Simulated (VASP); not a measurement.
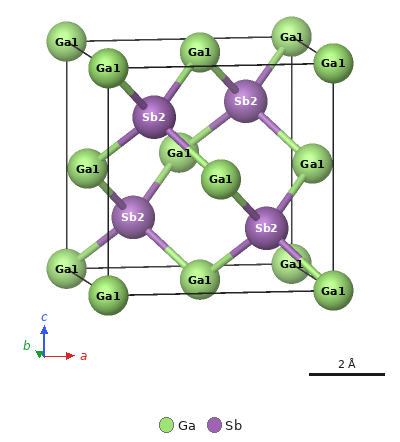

Fig. 1: The structure as given in the input (ball-and-stick view of the cell 4 times as large as that of the calculation, set on its symmetry axes, seen slightly off an axis; atoms are numbered from 1 in the order of the input). Near neighbours in the crystal (not all of them lie inside the picture): Ga has 4 Sb at 2.65 Å; Sb has 4 Ga at 2.65 Å.

**Geometry relaxation of GaSb (part 1 of 2)**

- system: GaSb (F-43m, 2 atoms in the cell)
- method: Kohn-Sham DFT of a periodic cell, PBEsol, VASP PAW PBE potentials, recommended, no spin polarisation (VASP 6.6.1)

The structure derives from an entry of the Crystallography Open Database.

INCAR
```
PREC     = Accurate       # precision mode
ENCUT    = 600            # plane-wave cutoff, eV
EDIFF    = 1E-7           # SCF threshold, eV
ISMEAR   = 0              # smearing method
SIGMA    = 0.03           # smearing width, eV
LREAL    = False          # projectors in reciprocal space
LASPH    = True           # aspherical terms in the spheres
NELM     = 80             # most SCF steps
ALGO     = Normal         # electronic algorithm
ISIF     = 3              # what is computed and relaxed
LWAVE    = False          # write WAVECAR
LCHARG   = False          # write CHGCAR
GGA      = PS             # functional
IBRION   = 2              # ionic algorithm
NSW      = 90             # ionic steps
EDIFFG   = -0.005         # ionic threshold
```

KPOINTS
```
regular mesh
0
Gamma
  10 10 10
```

POSCAR
```
GaSb                                    
1.0
    0.0000000000      3.0565639553      3.0565639553
    3.0565639553      0.0000000000      3.0565639553
    3.0565639553      3.0565639553     -0.0000000000
  Ga              Sb            
     1     1
Direct
     0.0000000000000000    0.0000000000000000    0.0000000000000000
     0.2500000000000000    0.2500000000000000    0.2500000000000000
```

Machine: 1 thread of Intel Xeon (Granite Rapids), 64 GiB of memory available, shared host.

Launch command:
```bash
cat potpaw_PBE.64/Ga_d/POTCAR potpaw_PBE.64/Sb/POTCAR > POTCAR
mpirun -np 1 vasp_std > vasp.out
```

OSZICAR
```
N       E                     dE             d eps       ncg     rms          rms(c)
DAV:   1     0.823762047603E+02    0.82376E+02   -0.94278E+03  1222   0.185E+03
DAV:   2    -0.191637963262E+01   -0.84293E+02   -0.81525E+02  1367   0.337E+02
DAV:   3    -0.813277894155E+01   -0.62164E+01   -0.60974E+01  1512   0.762E+01
DAV:   4    -0.825088469803E+01   -0.11811E+00   -0.11806E+00  1441   0.116E+01
DAV:   5    -0.825358658270E+01   -0.27019E-02   -0.27018E-02  1544   0.150E+00    0.313E+00
DAV:   6    -0.817900883571E+01    0.74578E-01   -0.99035E-02  1600   0.613E+00    0.185E+00
DAV:   7    -0.815304409549E+01    0.25965E-01   -0.50608E-02  1475   0.230E+00    0.365E-01
DAV:   8    -0.815305532510E+01   -0.11230E-04   -0.52678E-03  1629   0.107E+00    0.931E-02
DAV:   9    -0.815332490681E+01   -0.26958E-03   -0.47020E-04  1332   0.197E-01    0.336E-02
DAV:  10    -0.815332590874E+01   -0.10019E-05   -0.22673E-05  1551   0.438E-02    0.797E-03
DAV:  11    -0.815333646445E+01   -0.10556E-04   -0.12666E-05  1302   0.272E-02    0.420E-03
DAV:  12    -0.815333670138E+01   -0.23693E-06   -0.50268E-07  1502   0.734E-03    0.568E-04
DAV:  13    -0.815333664317E+01    0.58205E-07   -0.36012E-08   931   0.164E-03
   1 F= -.81533366E+01 E0= -.81533100E+01  d E =-.815334E+01
       N       E                     dE             d eps       ncg     rms          rms(c)
DAV:   1    -0.815344422869E+01   -0.10753E-03   -0.14334E-03  1602   0.700E-01    0.581E-02
DAV:   2    -0.815336242108E+01    0.81808E-04   -0.16302E-04  1557   0.265E-01    0.266E-02
DAV:   3    -0.815334195851E+01    0.20463E-04   -0.24826E-05  1612   0.882E-02    0.604E-03
DAV:   4    -0.815333959604E+01    0.23625E-05   -0.25343E-06  1466   0.247E-02    0.195E-03
DAV:   5    -0.815333934960E+01    0.24644E-06   -0.14589E-07   834   0.547E-03    0.481E-04
DAV:   6    -0.815333933656E+01    0.13038E-07   -0.32806E-08   616   0.347E-03
   2 F= -.81533393E+01 E0= -.81533124E+01  d E =-.269339E-05
```

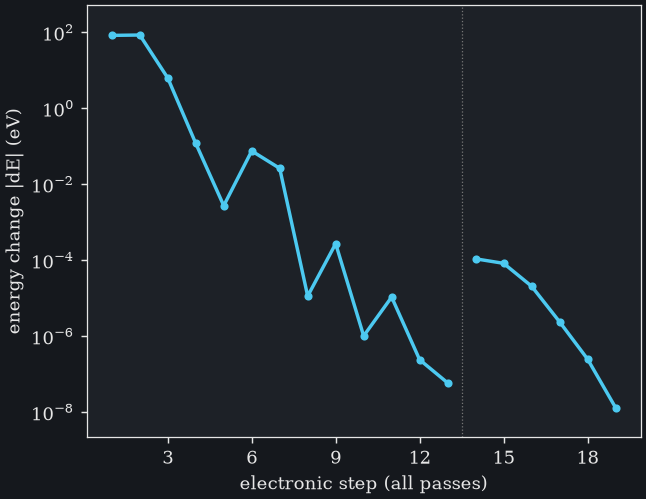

Fig. 2: Convergence of the self-consistent field: energy change |dE| against the electronic step. Each stretch between dotted lines is the SCF of one geometry step of a relaxation. The 2 ionic steps take 6 to 13 electronic steps each. The density is held fixed in the first few steps, and dE rises again when its update begins.

Parts of OUTCAR
```
PREC = Accurate
   ENCUT = 600
   EDIFF = 1E-7
   ISMEAR = 0
   LREAL = False
   LASPH = True
   NELM = 80
   ISIF = 3
   GGA = PS
   IBRION = 2
   NSW = 90
   EDIFFG = -0.005

 ion  position               nearest neighbor table
   1  0.000  0.000  0.000-   2 2.65   2 2.65   2 2.65   2 2.65
   2  0.250  0.250  0.250-   1 2.65   1 2.65   1 2.65   1 2.65

  LATTYP: Found a face centered cubic cell.
 ALAT       =     6.1131279106

  Lattice vectors:

 A1 = (   0.0000000000,   3.0565639553,   3.0565639553)
 A2 = (   3.0565639553,   0.0000000000,   3.0565639553)
 A3 = (   3.0565639553,   3.0565639553,   0.0000000000)

Analysis of symmetry for initial positions (statically):
=====================================================================
 Subroutine PRICEL returns:
 Original cell was already a primitive cell.

 Routine SETGRP: Setting up the symmetry group for a
 face centered cubic supercell.

 Subroutine GETGRP returns: Found 24 space group operations
 (whereof 24 operations were pure point group operations)
 out of a pool of 48 trial point group operations.

The static configuration has the point symmetry T_d .

Analysis of symmetry for dynamics (positions and initial velocities):
=====================================================================
 Subroutine PRICEL returns:
 Original cell was already a primitive cell.

 Routine SETGRP: Setting up the symmetry group for a
 face centered cubic supercell.

 Subroutine GETGRP returns: Found 24 space group operations
 (whereof 24 operations were pure point group operations)
 out of a pool of 48 trial point group operations.

The dynamic configuration has the point symmetry T_d .

 Subroutine INISYM returns: Found 24 space group operations
 (whereof 24 operations are pure point group operations),
 and found     1 'primitive' translations

----------------------------------------------------------------------------------------

                                     Primitive cell

  volume of cell :      57.1124

  direct lattice vectors                    reciprocal lattice vectors
     0.000000000  3.056563955  3.056563955    -0.163582378  0.163582378  0.163582378
     3.056563955  0.000000000  3.056563955     0.163582378 -0.163582378  0.163582378
     3.056563955  3.056563955  0.000000000     0.163582378  0.163582378 -0.163582378

  length of vectors
     4.322634200  4.322634200  4.322634200     0.283332990  0.283332990  0.283332990

  position of ions in fractional coordinates (direct lattice)
     0.000000000  0.000000000  0.000000000
     0.250000000  0.250000000  0.250000000

  ion indices of the primitive-cell ions
   primitive index   ion index
                 1           1
                 2           2

----------------------------------------------------------------------------------------

 KPOINTS: regular mesh

Automatic generation of k-mesh.
 Grid dimensions read from file:
 generate k-points for:   10   10   10

 Generating k-lattice:

  Cartesian coordinates                     Fractional coordinates (reciprocal lattice)
    -0.016358238  0.016358238  0.016358238     0.100000000  0.000000000  0.000000000
     0.016358238 -0.016358238  0.016358238     0.000000000  0.100000000  0.000000000
     0.016358238  0.016358238 -0.016358238     0.000000000  0.000000000  0.100000000

  Length of vectors
     0.028333299  0.028333299  0.028333299

  Shift w.r.t. Gamma in fractional coordinates (k-lattice)
     0.000000000  0.000000000  0.000000000

 Subroutine IBZKPT returns following result:
 ===========================================

 Found     47 irreducible k-points:

 Following reciprocal coordinates:
            Coordinates               Weight
  0.000000  0.000000  0.000000      1.000000
  0.100000  0.000000  0.000000      8.000000
  0.200000  0.000000  0.000000      8.000000
  0.300000  0.000000  0.000000      8.000000
  0.400000  0.000000  0.000000      8.000000
  0.500000  0.000000  0.000000      4.000000
  0.100000  0.100000  0.000000      6.000000
  0.200000  0.100000  0.000000     24.000000
  0.300000  0.100000  0.000000     24.000000
  0.400000  0.100000  0.000000     24.000000
  0.500000  0.100000  0.000000     24.000000
 -0.400000  0.100000  0.000000     24.000000
 -0.300000  0.100000  0.000000     24.000000
 -0.200000  0.100000  0.000000     24.000000
 -0.100000  0.100000  0.000000     12.000000
  0.200000  0.200000  0.000000      6.000000
  0.300000  0.200000  0.000000     24.000000
  0.400000  0.200000  0.000000     24.000000
  0.500000  0.200000  0.000000     24.000000
 -0.400000  0.200000  0.000000     24.000000
 -0.300000  0.200000  0.000000     24.000000
 -0.200000  0.200000  0.000000     12.000000
  0.300000  0.300000  0.000000      6.000000
  0.400000  0.300000  0.000000     24.000000
 [... further k-points ...]
   k-points           NKPTS =     47   k-points in BZ     NKDIM =     47   number of bands    NBANDS=     13
   number of dos      NEDOS =    301   number of ions     NIONS =      2
   total plane-waves  NPLWV =  46656
   dimension x,y,z NGX =    36 NGY =   36 NGZ =   36
   dimension x,y,z NGXF=    72 NGYF=   72 NGZF=   72
   ions per type =               1   1
   NGX,Y,Z   is equivalent  to a cutoff of  13.85, 13.85, 13.85 a.u.
   NGXF,Y,Z  is equivalent  to a cutoff of  27.69, 27.69, 27.69 a.u.
 SYSTEM =  unknown system
   PREC   = accura    normal or accurate (medium, high low for compatibility)
   ISTART =      0    job   : 0-new  1-cont  2-samecut
   ICHARG =      2    charge: 1-file 2-atom 10-const
   ISPIN  =      1    spin polarized calculation?
   LNONCOLLINEAR =      F non collinear calculations
   LSORBIT =      F    spin-orbit coupling
   LASPH  =      T    aspherical Exc in radial PAW
   ENCUT  =  600.0 eV  44.10 Ry    6.64 a.u.   8.63  8.63  8.63*2*pi/ulx,y,z
   NELM   =     80;   NELMIN=  2; NELMDL= -5     # of ELM steps
   EDIFF  = 0.1E-06   stopping-criterion for ELM
   LREAL  =      F    real-space projection
   EDIFFG = -.5E-02   stopping-criterion for IOM
   NSW    =     90    number of steps for IOM
   IBRION =      2    ionic relax: 0-MD 1-quasi-New 2-CG
   NFREE  =      1    steps in history (QN), initial steepest desc. (CG)
   ISIF   =      3    stress and relaxation
   ISYM   =      2    0-nonsym 1-usesym 2-fastsym
   POTIM  = 0.5000    time-step for ionic-motion
   TEBEG  =    0.0;   TEEND  =   0.0 temperature during run
   PSTRESS=    0.0 pullay stress
   NELECT =      18.0000    total number of electrons
   NUPDOWN=      -1.0000    fix difference up-down
   EMIN   =  10.00;   EMAX   =-10.00  energy-range for DOS
   EFERMI =   0.00;   METHOD = LEGACY
   ISMEAR =     0;   SIGMA  =   0.03  broadening in eV -4-tet -1-fermi 0-gaus
   EFERMI_NEDOS =   21; number of points for ismear=-14 and -15
   IALGO  =     38    algorithm
   IMIX   =      4    mixing-type and parameters
     AMIX     =   0.40;   BMIX     =  1.00
     AMIX_MAG =   1.60;   BMIX_MAG =  1.00
  volume/ion in A,a.u.               =      28.56       192.71
  Fermi-wavevector in a.u.,A,eV,Ry     =   1.114095  2.105334 16.887652  1.241207
  Thomas-Fermi vector in A             =   2.250686
   LORBIT       =      0    0 simple, 1 ext, 2 COOP (PROOUT), +10 PAW based schemes
   GGA     = PS    functional components
   LHFCALC =     F    Hartree Fock is set to
   AEXX    =    0.0000 exact exchange contribution
   IVDW    =     0    specifies the selected vdW correction
```

Cost: the PBEsol cell relaxation behind this (2 atoms in its input) needed 24 s on one MPI rank of Intel Xeon 6975P-C (Granite Rapids). The machine was shared with other jobs, which can slow a run.
